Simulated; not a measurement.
# Si₂Mo: two normal modes frozen in

Aim: map the energy of Si2Mo (I4/mmm, No. 139; 3 atoms in the cell) over two coordinates, and find its wells, ridges and stiffness.

Computed with an electronic-structure code (DFT PBEsol, scalar-relativistic, plane waves, PAW, unless a step's input says otherwise).

1 further run of the same task is left out (set aside as unsound or not needed). Runs told in other sessions of the task aren't counted.

**Experimental background.**

“Giant magnetoresistance, Fermi surface topology, Shoenberg effect and vanishing quantum oscillations in type-II Dirac semimetal candidates MoSi2 and WSi2”, 2022, arxiv:2202.05362 reports, for a powder of Si2Mo: lattice constant a 3.20519 Å; lattice constant c 7.84461 Å.

The runs below are set against these values where they give the same quantity.

**1. The starting structure**

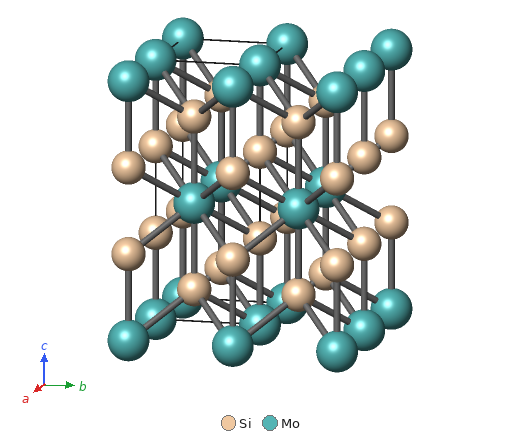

Start, viewed slightly off an axis; silicon light orange, molybdenum teal. 2×2×1 cells are drawn. Atoms on the faces are drawn again on the opposite ones. The cell drawn here is the conventional one.

Coordinates:

```cif
data_structure
_symmetry_space_group_name_H-M 'P 1'
_symmetry_Int_Tables_number 1
_cell_length_a 4.5353
_cell_length_b 4.5353
_cell_length_c 4.5353
_cell_angle_alpha 138.684
_cell_angle_beta 138.684
_cell_angle_gamma 59.857
_cell_volume 40.25
loop_
_atom_site_label
_atom_site_type_symbol
_atom_site_fract_x
_atom_site_fract_y
_atom_site_fract_z
_atom_site_occupancy
Si1 Si 0.33300 0.33300 0.00000 1
Si2 Si 0.66700 0.66700 0.00000 1
Mo1 Mo 0.00000 0.00000 0.00000 1
```

Source of the structure: the Crystallography Open Database.

**2. A first look at the start**

input.yaml

```yaml
crystal:
  lattice:
    - [-1.6, 1.6, 3.9305]
    - [1.6, -1.6, 3.9305]
    - [1.6, 1.6, -3.9305]
  atoms:
    - { symbol: Si, position: [0.333, 0.333, 0.0] }
    - { symbol: Si, position: [0.667, 0.667, 0.0] }
    - { symbol: Mo, position: [0.0, 0.0, 0.0] }
basis:
  ecutwfc: 420
kpoints:
  mp_grid: { grid: [8, 8, 8] }
hamiltonian:
  xc: pbesol
  pseudopotentials: { kind: paw, paw: { folder: soft_1 } }
scf:
  occupations: { method: gaussian, width: 0.1 }
output:
  forces: true
  stress: true
  eigenvalues: true
```

Run with:

```
dft run input.yaml --threads 2 --pin off --max-ram 4096MiB --backend cpu --events-out ev --progress --plain --runs-dir out
```

Standard output, cut to the lines that bear on the results:

```text
[...]
SCF converged after 7 iterations
Free energy (F): -6142.292737 eV
[...]
E sigma→0 (E₀):  -6142.292278 eV
Entropy (-TS):   -0.000919 eV (-0.306 meV/atom)
Fermi energy:    15.785153 eV
[...]
--- Forces (eV/Å), atoms counted from 1 ---
  atom   1  Si     0.00000000    -0.00000000     0.36613953
  atom   2  Si    -0.00000000    -0.00000000    -0.36613953
  atom   3  Mo     0.00000000    -0.00000000    -0.00000000
[...]
--- Stress (GPa, compression-positive) ---
       -2.160412       0.000000       0.000000
        0.000000      -2.160412       0.000000
        0.000000       0.000000      -3.816309
  P = ⅓ Tr σ = -2.7124 GPa (-27.124 kbar)
--- Band table (eV; the first three rows and the last of 59) ---
  k-point 0: bands = ["-44.7660", "-18.9615", "-18.8491", "-18.8491", "2.4154", "9.5219", "12.4151", "12.8229", "13.2133", "13.2133", "16.2981", "18.9473", "18.9579", "19.5126", "19.5126"]
[...]
```

It took 1.4 s on 2 threads of Arm Neoverse V1, shared host; peak memory 0.32 GiB.

From the probe: pressure -2.7 GPa, largest force 0.37 eV/Å, gap on this mesh none (metal). The gap decides the next run's mesh: 18×18×18 points.

**3. The relaxation**

input.yaml: that of step 2 with these lines changed.

```diff
@@ -12,3 +12,3 @@
 kpoints:
-  mp_grid: { grid: [8, 8, 8] }
+  mp_grid: { grid: [18, 18, 18] }
 hamiltonian:
@@ -22 +22,10 @@
   eigenvalues: true
+  write_density: true
+  write_potential: true
+  elf: true
+  volumetric_format: npy
+relax:
+  adjacent_minimum: "off"
+  f_tol: 0.005
+  max_steps: 80
+  cell: { stress_tol: 0.05 }
```

Run with:

```
dft run input.yaml --threads 2 --pin off --max-ram 4096MiB --backend cpu --events-out ev --progress --plain --runs-dir out
```

Standard output:

```text
Warning: <dir> the record states the generating functional pbe (its physics header spells it `PBE`), which answers neither for hamiltonian.xc's functional nor for the pbesol family's — results may be inconsistent (PPs are generated against a specific XC)
Warning: <dir> the record states the generating functional pbe (its physics header spells it `PBE`), which answers neither for hamiltonian.xc's functional nor for the pbesol family's — results may be inconsistent (PPs are generated against a specific XC)
Warning: RAYON_NUM_THREADS=2 ignored (pool sized by the plan → 2); use --threads N
Engine: dft, aarch64-unknown-linux-gnu
Pseudopotentials: kind: paw
Pseudopotential: Si, paw, valence charge 4, recommended cutoff 420 eV (normal), <dir>
Pseudopotential: Mo, paw, valence charge 14, recommended cutoff 420 eV (normal), <dir>
Functional definition: PBEsol
  exchange = pbesol_x
  correlation = pbesol_c
Crystal: 3 atoms, lattice volume = 40.248 Å³
Basis set: ecut = 420 eV, 769 PW (Γ), exchange–correlation on 64×64×64 points (8 copies of the dense FFT grid, shifted against one another)
Bands: 15, of which v1, the nominal top of the filled ones, is band 11 counted from 1 (10 counted from 0)
Symmetry: 16 space group operations
Space group: I4/mmm (ITA 139), of the structure as read, at distance tolerance 3.4e-5 Å
k-points: 480 of 5832
Non-local potential: Si, projectors of the file, l = 0: 2, l = 1: 2, l = 2: 1
Non-local potential: Mo, projectors of the file, l = 0: 3, l = 1: 2, l = 2: 2, l = 3: 1
PAW form: soft (Blöchl's): semilocal exchange-correlation on the pseudo side does not see the compensation charge
PAW frozen core: Si, regenerated for the run's functional, and the local potential with it (the file was generated under x = pbe(κ = 0.804, μ = 0.2195149727645171), c = pbe(β = 0.06672455060314922))
PAW frozen core: Mo, regenerated for the run's functional, and the local potential with it (the file was generated under x = pbe(κ = 0.804, μ = 0.2195149727645171), c = pbe(β = 0.06672455060314922))
PAW one-centre angular grid: Si, 110 points (default); XC on 64 Gauss nodes
PAW one-centre angular grid: Mo, 590 points (default); XC on 64 Gauss nodes
Initial density: superposition of atomic densities (chi_scale 0.1, normalization cell, long waves kept (reshape's long-wave potential 0.00 eV rms))
Initial wavefunctions: pseudopotential atomic-orbital guess
Functional: x = pbesol(κ = 0.804, μ = 0.12345679012345678), c = pbesol(β = 0.046)
SCF iter   1: F=—  HF=-6143.592119 eV  |F-HF|=—  |Δ(HF+E_count)|=         —  Δρ=9.40e-2  dr2=5.42e0  ethr=3.10e-3  ⟨swp⟩=5.7  Hψ=42479  notcnv=0
preconditioner: auto → Kerker (q_TF=auto, 2.467 Å⁻¹)  [metal: Δε(μ)=0.031 eV  Ē_g=8.121 eV  σ=0.100 eV  W_gap=0.17  n_scr=10 (ndim 8)  ℏωp=21.9 eV  f_vac=0.000  D(μ)=0.59/eV (n_scr^D=2)]
SCF iter   2: F=—  HF=-6142.364579 eV  |F-HF|=—  |Δ(HF+E_count)|=    1.23e0  Δρ=3.12e-2  dr2=2.90e-1  ethr=3.10e-3  ⟨swp⟩=2.5  Hψ=18059  notcnv=0  defer=13
SCF iter   3: F=—  HF=-6142.307463 eV  |F-HF|=—  |Δ(HF+E_count)|=   5.71e-2  Δρ=1.48e-2  dr2=6.59e-2  ethr=1.32e-3  ⟨swp⟩=2.2  Hψ=10665  notcnv=0  defer=13
SCF iter   4: F=—  HF=-6142.292066 eV  |F-HF|=—  |Δ(HF+E_count)|=   1.54e-2  Δρ=2.58e-3  dr2=2.89e-3  ethr=2.99e-4  ⟨swp⟩=2.5  Hψ=12004  notcnv=0  defer=13
SCF iter   5: F=—  HF=-6142.291245 eV  |F-HF|=—  |Δ(HF+E_count)|=   8.22e-4  Δρ=3.33e-4  dr2=7.95e-5  ethr=1.31e-5  ⟨swp⟩=2.8  Hψ=11741  notcnv=0  defer=13
SCF iter   6: F=—  HF=-6142.291233 eV  |F-HF|=—  |Δ(HF+E_count)|=   1.16e-5  Δρ=2.75e-5  dr2=3.73e-7  ethr=3.62e-7  ⟨swp⟩=2.3  Hψ=9391  notcnv=0  defer=13
SCF iter   7: F=-6142.291233 eV  HF=-6142.291233 eV  |F-HF|=7.11e-9  |Δ(HF+E_count)|=   1.13e-7  Δρ=4.80e-6  dr2=1.13e-8  ethr=4.55e-10  ⟨swp⟩=9.3  Hψ=50228  notcnv=0
SCF 1 converged in 7 iterations: F = -6142.291233 eV  dr2 = 1.13e-8
relax step   1: F+E_penalty+E_count = -6142.29123306 eV  Δ(F+E_penalty+E_count) = +0.000e0 eV  max|allowed force component| = 3.313e-1 eV/Å  Δτ_max = 0.0000 Å  P = -2.703 GPa  Ω = 40.248 Å³  (7 SCF iters, dr2 threshold 1.00e-7 eV, accepted)
Crystal: 3 atoms, lattice volume = 39.629 Å³
Initial density: handed on by an earlier stage of this run
Initial wavefunctions: those handed on with the density
iter 1 solved again at ethr=2.66e-6 eV; its pass at ethr=3.10e-3 eV (dr2=5.86e-4 eV) is discarded
SCF iter   1: F=—  HF=-6142.300416 eV  |F-HF|=—  |Δ(HF+E_count)|=         —  Δρ=1.29e-3  dr2=6.26e-4  ethr=2.66e-6  ⟨swp⟩=1.9  Hψ=45552  notcnv=0
preconditioner: auto → Kerker (q_TF=auto, 2.473 Å⁻¹)  [metal: Δε(μ)=0.064 eV  Ē_g=7.830 eV  σ=0.100 eV  W_gap=0.32  n_scr=10 (ndim 8)  ℏωp=22.1 eV  f_vac=0.000  D(μ)=0.24/eV (n_scr^D=0)]
SCF iter   2: F=—  HF=-6142.300284 eV  |F-HF|=—  |Δ(HF+E_count)|=   1.33e-4  Δρ=7.71e-4  dr2=2.54e-4  ethr=2.66e-6  ⟨swp⟩=1.0  Hψ=7200  notcnv=0
SCF iter   3: F=—  HF=-6142.300203 eV  |F-HF|=—  |Δ(HF+E_count)|=   8.04e-5  Δρ=1.06e-4  dr2=5.65e-6  ethr=1.15e-6  ⟨swp⟩=2.1  Hψ=9977  notcnv=0
SCF iter   4: F=—  HF=-6142.300202 eV  |F-HF|=—  |Δ(HF+E_count)|=   1.33e-6  Δρ=3.10e-5  dr2=6.66e-7  ethr=2.57e-8  ⟨swp⟩=2.4  Hψ=11013  notcnv=0
SCF iter   5: F=-6142.300202 eV  HF=-6142.300202 eV  |F-HF|=9.21e-9  |Δ(HF+E_count)|=   1.77e-7  Δρ=7.65e-6  dr2=2.03e-8  ethr=1.36e-9  ⟨swp⟩=8.9  Hψ=48148  notcnv=0
SCF 2 converged in 5 iterations: F = -6142.300202 eV  dr2 = 2.03e-8
relax step   2: F+E_penalty+E_count = -6142.30020172 eV  Δ(F+E_penalty+E_count) = -8.969e-3 eV  max|allowed force component| = 2.456e-2 eV/Å  Δτ_max = 0.0144 Å  P = +0.964 GPa  Ω = 39.629 Å³  energy of the carried Pulay correction = +5.835e-5 eV  (5 SCF iters, dr2 threshold 3.00e-7 eV, accepted)
Crystal: 3 atoms, lattice volume = 39.803 Å³
iter 1 solved again at ethr=3.08e-7 eV; its pass at ethr=3.10e-3 eV (dr2=6.77e-5 eV) is discarded
SCF iter   1: F=—  HF=-6142.300764 eV  |F-HF|=—  |Δ(HF+E_count)|=         —  Δρ=3.21e-4  dr2=6.54e-5  ethr=3.08e-7  ⟨swp⟩=2.0  Hψ=44211  notcnv=0
preconditioner: auto → Kerker (q_TF=auto, 2.472 Å⁻¹)  [metal: Δε(μ)=0.005 eV  Ē_g=7.799 eV  σ=0.100 eV  W_gap=0.03  n_scr=10 (ndim 8)  ℏωp=22.0 eV  f_vac=0.000  D(μ)=0.24/eV (n_scr^D=0)]
SCF iter   2: F=—  HF=-6142.300756 eV  |F-HF|=—  |Δ(HF+E_count)|=   8.49e-6  Δρ=1.53e-4  dr2=7.18e-6  ethr=2.97e-7  ⟨swp⟩=2.1  Hψ=8650  notcnv=0
SCF iter   3: F=—  HF=-6142.300755 eV  |F-HF|=—  |Δ(HF+E_count)|=   1.42e-6  Δρ=6.12e-5  dr2=1.39e-6  ethr=3.26e-8  ⟨swp⟩=1.6  Hψ=9708  notcnv=0
SCF iter   4: F=-6142.300754 eV  HF=-6142.300754 eV  |F-HF|=1.57e-8  |Δ(HF+E_count)|=   3.39e-7  Δρ=8.37e-6  dr2=2.88e-8  ethr=1.36e-9  ⟨swp⟩=8.8  Hψ=48330  notcnv=0
SCF 3 converged in 4 iterations: F = -6142.300754 eV  dr2 = 2.88e-8
relax step   3: F+E_penalty+E_count = -6142.30075422 eV  Δ(F+E_penalty+E_count) = -5.525e-4 eV  max|allowed force component| = 7.033e-3 eV/Å  Δτ_max = 0.0014 Å  P = +0.006 GPa  Ω = 39.803 Å³  energy of the carried Pulay correction = +4.183e-5 eV  (4 SCF iters, dr2 threshold 3.00e-7 eV, accepted)
Crystal: 3 atoms, lattice volume = 39.804 Å³
iter 1 solved again at ethr=2.25e-8 eV; its pass at ethr=3.10e-3 eV (dr2=4.95e-6 eV) is discarded
SCF iter   1: F=—  HF=-6142.300764 eV  |F-HF|=—  |Δ(HF+E_count)|=         —  Δρ=9.03e-5  dr2=6.73e-6  ethr=2.25e-8  ⟨swp⟩=2.1  Hψ=43776  notcnv=0
preconditioner: auto → Kerker (q_TF=auto, 2.472 Å⁻¹)  [metal: Δε(μ)=0.006 eV  Ē_g=7.799 eV  σ=0.100 eV  W_gap=0.03  n_scr=10 (ndim 8)  ℏωp=22.0 eV  f_vac=0.000  D(μ)=0.24/eV (n_scr^D=0)]
SCF iter   2: F=—  HF=-6142.300767 eV  |F-HF|=—  |Δ(HF+E_count)|=   3.31e-6  Δρ=4.94e-5  dr2=1.95e-6  ethr=2.25e-8  ⟨swp⟩=1.9  Hψ=8972  notcnv=0
SCF iter   3: F=—  HF=-6142.300766 eV  |F-HF|=—  |Δ(HF+E_count)|=   6.87e-7  Δρ=1.59e-5  dr2=2.43e-7  ethr=8.88e-9  ⟨swp⟩=2.6  Hψ=11167  notcnv=0
SCF iter   4: F=-6142.300766 eV  HF=-6142.300766 eV  |F-HF|=1.16e-9  |Δ(HF+E_count)|=   6.40e-8  Δρ=3.08e-6  dr2=2.72e-9  ethr=2.62e-10  ⟨swp⟩=7.5  Hψ=39487  notcnv=0
SCF 4 converged in 4 iterations: F = -6142.300766 eV  dr2 = 2.72e-9
relax step   4: F+E_penalty+E_count = -6142.30076624 eV  Δ(F+E_penalty+E_count) = -1.203e-5 eV  max|allowed force component| = 1.494e-3 eV/Å  Δτ_max = 0.0003 Å  P = -0.003 GPa  Ω = 39.804 Å³  energy of the carried Pulay correction = +4.179e-5 eV  (4 SCF iters, dr2 threshold 5.76e-8 eV, accepted)
Initial wavefunctions: pseudopotential atomic-orbital guess (no wavefunctions were taken with the density)
iter 1 solved again at ethr=3.77e-8 eV; its pass at ethr=3.10e-3 eV (dr2=8.30e-6 eV) is discarded
SCF iter   1: F=—  HF=-6142.300717 eV  |F-HF|=—  |Δ(HF+E_count)|=         —  Δρ=1.11e-5  dr2=9.78e-9  ethr=3.77e-8  ⟨swp⟩=3.1  Hψ=62002  notcnv=0
SCF iter   2: F=—  HF=-6142.300721 eV  |F-HF|=—  |Δ(HF+E_count)|=   4.19e-6  Δρ=5.97e-6  dr2=3.08e-9  ethr=4.45e-11  ⟨swp⟩=2.1  Hψ=11659  notcnv=0
SCF iter   3: F=—  HF=-6142.300721 eV  |F-HF|=—  |Δ(HF+E_count)|=  5.71e-10  Δρ=4.20e-7  dr2=6.51e-11  ethr=1.40e-11  ⟨swp⟩=3.0  Hψ=12461  notcnv=0
SCF iter   4: F=-6142.300721 eV  HF=-6142.300721 eV  |F-HF|=1.73e-11  |Δ(HF+E_count)|=  1.36e-11  Δρ=1.57e-7  dr2=1.93e-11  ethr=1.00e-12  ⟨swp⟩=5.8  Hψ=32787  notcnv=0
SCF 5 converged in 4 iterations: F = -6142.300721 eV  dr2 = 1.93e-11
relax step   5: F+E_penalty+E_count = -6142.30072128 eV  Δ(F+E_penalty+E_count) = +4.497e-5 eV  max|allowed force component| = 1.473e-3 eV/Å  Δτ_max = 0.0000 Å  P = -0.002 GPa  Ω = 39.804 Å³  stress off target by 3.57e-2 GPa  SCF on the basis re-selected at this cell (its energy is not comparable with the rows above)  (4 SCF iters)
basis re-selected at this cell: Δ(F+E_penalty+E_count) = +4.497e-5 eV, ΔP = +0.002 GPa vs the last step (what re-selecting the basis moved, of the pressure what is left beyond the Pulay correction that the steps carried, after the strain that the cell walked since its last selection, with what the two solves' SCF thresholds leave and, on support functions, any second-order correction that the steps lacked; it is no measure of the basis error at this ecutwfc). This SCF's stress stands 3.57e-2 GPa from its target on what of the cell is left free (relax.cell.stress_tol is 5.00e-2 GPa) and its largest allowed force component is 1.47e-3 eV/Å (relax.f_tol is 5.00e-3 eV/Å): within both
SCF converged after 4 iterations
Free energy (F): -6142.300721 eV
Harris-Foulkes:  -6142.300721 eV  (|F-HF|=1.73e-11)
Internal energy: -6142.299541 eV  (E = F + TS)
E sigma→0 (E₀):  -6142.300131 eV
Entropy (-TS):   -0.001180 eV (-0.393 meV/atom)
Fermi energy:    16.062700 eV
--- Per-component energies (eV) ---
  E_band       = -44.537850
  E_kinetic    = 513.069515
  E_local      = -1124.731131  (includes V_loc(G=0)·N_el)
  E_nonlocal   = 194.767409
  E_hartree    = 428.995750
  E_xc         = -291.942178
  E_vxc        = -321.335085  (∫ρ·V_xc dr)
  E_paw        = -4149.989871  (= ΣΔE_a)
  E_vpaw       = -164.300020  (= ΣTr[D̂ρ^β])
  E_aug_tail   = 0.000118  (compensation charges beyond the density's cutoff)
  E_ewald      = -1712.741574
  E_core_change = 0.272421  (= ΣΔE_core)
  E_smearing   = -0.001180  (= −TS)
  E_closure    = 0.000000  (closes the sum)
  Σ components = -6142.300721   (vs F -6142.300721, Δ=0.00e0)
--- Forces (eV/Å), atoms counted from 1 ---
  atom   1  Si     0.00000000    -0.00000000     0.00147311
  atom   2  Si     0.00000000    -0.00000000    -0.00147311
  atom   3  Mo    -0.00000000     0.00000000     0.00000000
  max |Σ_I F_I| component: 2.08e-17 eV/Å
--- Stress (GPa, compression-positive) ---
        0.015473       0.000000      -0.000000
        0.000000       0.015473       0.000000
        0.000000       0.000000      -0.035691
  P = ⅓ Tr σ = -0.0016 GPa (-0.016 kbar)
--- Band table (eV; the first three rows and the last of 480) ---
  k-point 0: bands = ["-44.5507", "-18.7357", "-18.6488", "-18.6488", "2.5645", "9.5954", "12.6628", "12.9241", "13.4217", "13.4217", "16.4445", "19.2040", "19.2939", "19.6186", "19.6186"]
  k-point 1: bands = ["-44.5495", "-18.7341", "-18.6569", "-18.6557", "2.6615", "9.6828", "12.2653", "12.9524", "13.1682", "13.8547", "16.0675", "18.9640", "19.4106", "19.4847", "19.6668"]
  k-point 2: bands = ["-44.5461", "-18.7294", "-18.6799", "-18.6756", "2.9480", "9.9273", "11.7241", "12.5577", "13.0404", "14.4355", "15.1702", "18.4960", "19.4194", "19.7304", "19.7815"]
  k-point 479: bands = ["-44.5501", "-18.7616", "-18.6507", "-18.6507", "4.4821", "5.8950", "12.4445", "13.8302", "15.4735", "15.4735", "15.6019", "15.6019", "16.5802", "20.8235", "21.3083"]
--- Relaxed structure (4 steps of the walk, 4 accepted, 1 SCFs on fresh bases) ---
  F+E_penalty+E_count = -6142.30072128 eV   max|allowed force component| = 1.473e-3 eV/Å   (the final SCF, on the basis selected at the relaxed cell)
  cell:  # Å, volume = 39.8039 Å³
    - [-1.5951226549176296, 1.5951226549176296, 3.910909065069616]
    - [1.5951226549176296, -1.5951226549176296, 3.910909065069616]
    - [1.5951226549176296, 1.5951226549176296, -3.910909065069616]
  atoms:
    - { symbol: Si, position: [0.3350567058236637, 0.3350567058236637, -5.296800882605329e-34] }
    - { symbol: Si, position: [0.6649432941763364, 0.6649432941763364, -5.15674562005529e-34] }
    - { symbol: Mo, position: [7.125952454533052e-20, 7.125952454533137e-20, 8.398025515862126e-34] }
```

It took 52 s on 2 threads of Arm Neoverse V1, shared host; peak memory 0.56 GiB.

Relaxation path:

| step | E - E(step 1) (eV/cell) | largest force component (eV/Å) | pressure (GPa) | volume (Å³) |
| --- | --- | --- | --- | --- |
| 1 | 0.0000 | 0.3313 | -2.70 | 40.25 |
| 2 | -0.0090 | 0.0246 | 0.96 | 39.63 |
| 3 | -0.0095 | 0.0070 | 0.01 | 39.80 |
| 4 | -0.0095 | 0.0015 | 0.00 | 39.80 |
| 5 | -0.0095 | 0.0015 | 0.00 | 39.80 |

Step 1 is the start. Step 5 repeats the geometry before it on a plane-wave basis chosen anew for that cell, so its energy need not be comparable with the rows above.

Lengths and angles in the start's conventional setting:

|  | before | after | change |
| --- | --- | --- | --- |
| a (Å) | 3.200 | 3.190 | -0.3 % |
| b (Å) | 3.200 | 3.190 | -0.3 % |
| c (Å) | 7.861 | 7.822 | -0.5 % |
| volume (Å³/atom) | 13.42 | 13.27 | -1.1 % |
| shortest distance (Å) | 2.612 | 2.580 | -1.2 % |
| space group (0.01 Å) | I4/mmm | I4/mmm | same |

The run keeps the 16 symmetry operations of the start, so it could not have lowered the symmetry.

Axes a, b and c in the maps are those of this run's conventional cell (a, b, c = 3.190, 3.190, 7.822 Å).

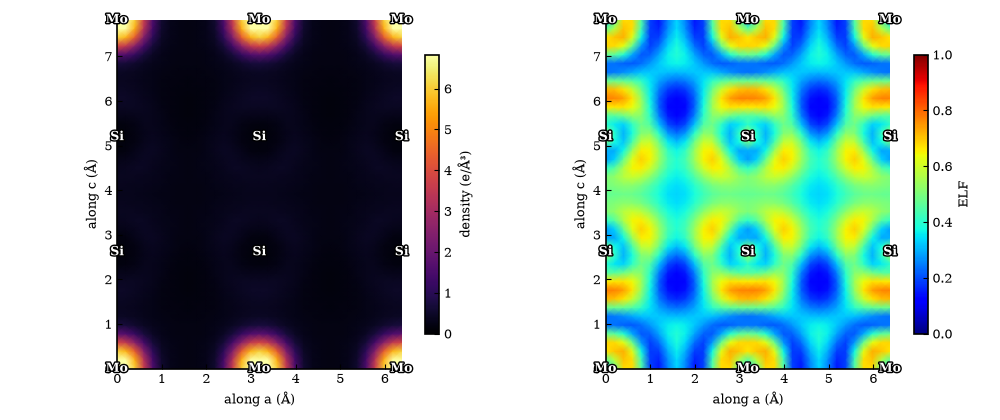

Density (left) and ELF (right) in a lattice plane of the grid's cell (edges 3.19 and 7.82 Å, at 0.000 of the third edge), which holds Si and Mo. Only atoms in the plane are labelled. Both are smooth fields of the valence electrons: close to the nuclei they are not physical.

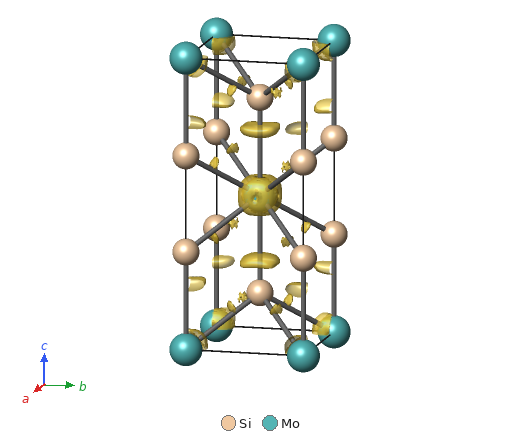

Surface of ELF = 0.71, drawn in one cell.

Maxima of ELF outside the ion cores: 0.77 on the Si–Mo line, 0.9 Å from Si.

[end of part 1 of 3]
